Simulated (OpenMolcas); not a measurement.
## Multiconfigurational calculation, with input and output: Ti³⁺

- system: Ti³⁺, among 4 point charges of −1 e at 1.91 Å, tetrahedron (Td), whose field is part of the energies.
- method: state-averaged SS-CASPT2, IPEA shift 0.25, imaginary shift 0.1 hartree, closed shells 3s 3p correlated, active space 1 electron in the shell 3d, basis ANO-RCC-VDZP, DKH2 scalar Hamiltonian, spin-orbit coupling by RASSI with atomic mean-field integrals (OpenMolcas)

## Input
```
&GATEWAY
Coord
1

Ti 0.0 0.0 0.0
Basis=ANO-RCC-VDZP
Group=NoSym
NoMove
AngMom=0.0 0.0 0.0
AMFI
XField
4 Angstrom 0
1.102739 1.102739 1.102739 -1.000000
1.102739 -1.102739 -1.102739 -1.000000
-1.102739 1.102739 -1.102739 -1.000000
-1.102739 -1.102739 1.102739 -1.000000
&SEWARD
&RASSCF
FileOrb=start.orb
Symmetry=1
Spin=2
nActEl=1 0 0
Inactive=9
Ras2=5
CIRoot=5 5 1
SDav=5
CIMx=300
Iter=120 100
PrWF=0.3
OrbListing=Nothing
MaxOrb=0
>>> COPY $Project.JobIph JOB001
&RASSI
NrOfJobIphs=1 5
1 2 3 4 5
IphNames
JOB001
EJob
SpinOrbit
DIPRint=1.0
SOCoupling=1000.0
Subsets=2
Property=9
'ANGMOM' 1 'ANGMOM' 2 'ANGMOM' 3 'MLTPL  1' 1 'MLTPL  1' 2 'MLTPL  1' 3
'AMFI' 1 'AMFI' 2 'AMFI' 3
SOProperty=3
'ANGMOM' 1 'ANGMOM' 2 'ANGMOM' 3
>>> COPY JOB001 $Project.JobIph
&CASPT2
Multistate=5 1 2 3 4 5
NoMult
Frozen=5
IPEA=0.25
Imaginary=0.1
MaxIter=60
WThr=0.0 0.3 0.05
PrWF=0.5
NoMix
```

The file start.orb holds starting orbitals from an earlier step. A driver script formed the levels outside the program, from RASSI's spin-orbit matrix and the CASPT2 energies (for multi-state variants, the effective Hamiltonian), averaged over the components of each term or state. The log and the time are those of the CASPT2 step.

Command:
```bash
OMP_NUM_THREADS=1 MOLCAS_MEM=1689 MOLCAS_PROJECT=a pymolcas a.inp > a.log  # once for each step of the input, in one work folder
```

## The program's output (extracts)
```
--- CASPT2 ---
Orbital specifications:
      -----------------------

      Symmetry species                           1
                                                 a
      Frozen orbitals                            5
      Inactive orbitals                          4
      Active orbitals                            5
      Secondary orbitals                        20
      Deleted orbitals                           0
      Number of basis functions                 34
Type of calculation                        SS-CASPT2
      Fock operator                              state-specific
      IPEA shift                                 0.25
      Real shift                                 0.00
      Imaginary shift                            0.10
      The input orbitals will be transformed to quasi-canonical
Reference energy:        -854.4123402325
      E2 (Non-variational):      -0.2083134454
      Shift correction:          -0.0000858509
      E2 (Variational):          -0.2083992963
      Total energy:            -854.6207395288
      Residual norm:              0.0000008247
      Reference weight:           0.96086
      Contributions to the CASPT2 correlation energy
      Active & Virtual Only:          0.0000000001
      One Inactive Excited:          -0.0398143486
      Two Inactive Excited:          -0.1684990969
Reference energy:        -854.4123402325
      E2 (Non-variational):      -0.2083606262
      Shift correction:          -0.0000859660
      E2 (Variational):          -0.2084465922
      Total energy:            -854.6207868247
      Residual norm:              0.0000008384
      Reference weight:           0.96084
      Contributions to the CASPT2 correlation energy
      Active & Virtual Only:          0.0000000001
      One Inactive Excited:          -0.0398631568
      Two Inactive Excited:          -0.1684974694
::    CASPT2 Root  1     Total energy:   -854.62073953
::    CASPT2 Root  2     Total energy:   -854.62078682
::    CASPT2 Root  3     Total energy:   -854.61262727
::    CASPT2 Root  4     Total energy:   -854.61262366
::    CASPT2 Root  5     Total energy:   -854.61212626
```

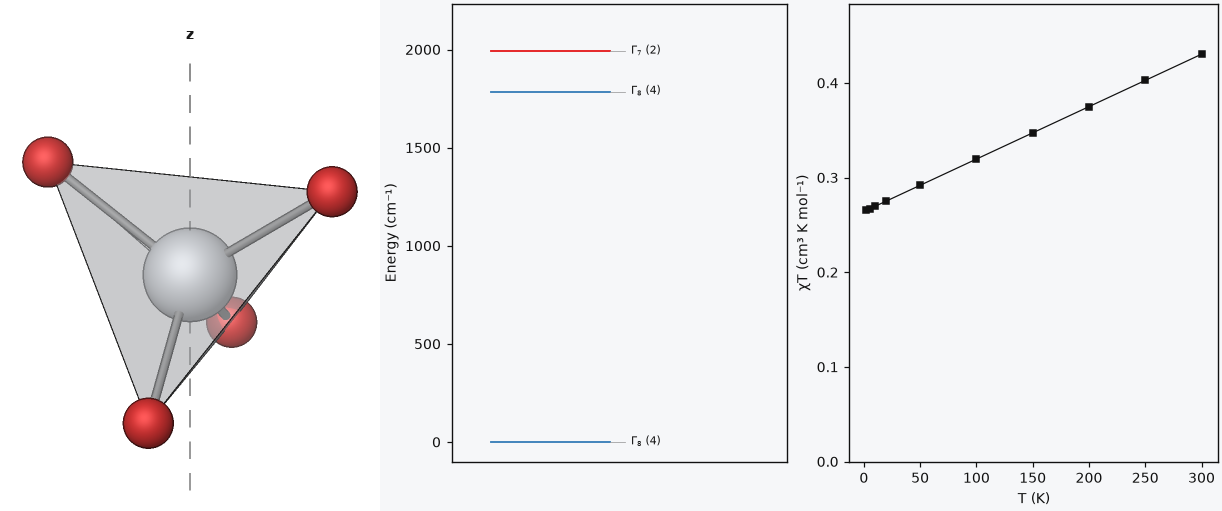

Fig. 1: Ti³⁺ (3d) among 4 point charges of −1 e at 1.91 Å, arranged as: tetrahedron (Td), with its levels and susceptibility. Labels give the representation in O, Td, D4 or D3 as the site allows (double group for half-integer spin) where it could be assigned and, in brackets, the degeneracy; spin-free states, where drawn, share the zero of the spin-orbit levels. Powder susceptibility by Van Vleck's formula. The ground level is Γ₈, 4-fold degenerate, 100 % from states of spin multiplicity 2. The next level lies at 1,790 cm⁻¹ (Γ₈). χT is 0.265 cm³ K mol⁻¹ at 2 K and 0.430 at 300 K, an effective moment of 1.86 μB.

## Summary

- outcome: converged
- energy of the lowest spin-free term: −854.62076 hartree
- energy of the lowest spin-orbit level: −854.62085 hartree
- CASPT2 correlation energy: −0.2084 hartree
- largest spread among components of a term: 110.0 cm⁻¹
- lowest reference weight: 0.961
- hardware: 1 CPU thread, shared host
- wall time: 0.52 s

## Notes

The components of ²T2, which symmetry makes degenerate, are split by 110 cm⁻¹ in CASPT2. This is an artefact; the levels of such states rest on averages and are uncertain by about as much. Caveats: point charges lack covalency, field too small at true ligand charges.
